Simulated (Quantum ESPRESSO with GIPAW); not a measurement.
# ¹⁹F powder pattern of KNbF₆ at rest

KNbF₆ in the tetragonal space group P4̄c2. The magnetic shielding tensors come from a GIPAW calculation (PBEsol, Quantum ESPRESSO), after atoms and cell had been relaxed. The plot shows what one of the F sites, F(2), would give in a powder that doesn't spin, from the shielding tensor alone; couplings to other nuclei are left out, and 5.7 ppm of broadening is added. No reference line is used, so all values count from the isotropic shift.

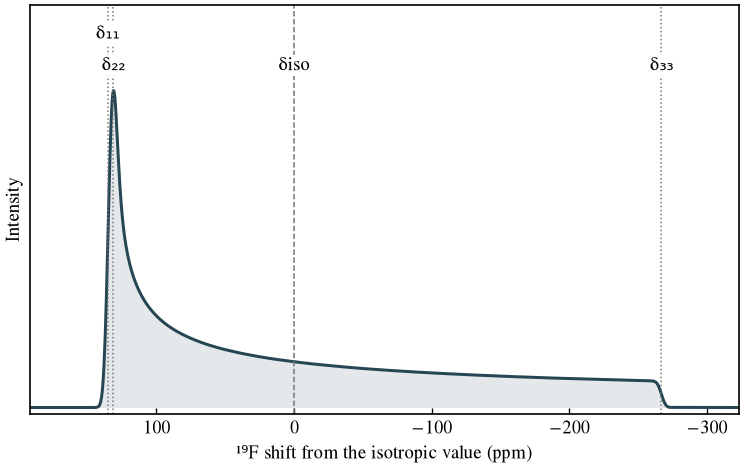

**At which shifts do the tensor's principal values lie?** 135.5, 131.3 and −266.8 ppm: the two ends and the peak between them.

**Where would the line stand under fast magic-angle spinning?** At zero, their mean.

**How large is the span?** 402.3 ppm.

F(2) has one Nb and one K at 1.90 to 2.59 Å. The most shielded direction (δ₃₃) points along the short bond to Nb.

Wall times in the study that this comes from, which may hold more runs than are used here (PBEsol, KNbF6, 16 atoms, k-mesh 4×4×3, cutoff 55 Ry), all on 4 MPI ranks of Arm Neoverse V1, shared host:

| program | run | wall time |
| --- | --- | --- |
| Quantum ESPRESSO's pw.x | SCF | 93 s |
| Quantum ESPRESSO's gipaw.x | NMR shieldings | 14 min |

Each time is that of one step. Some steps read the files of earlier runs, which need not all be listed here.

[This study's Quantum ESPRESSO runs used a patched development version (8.0dev).]
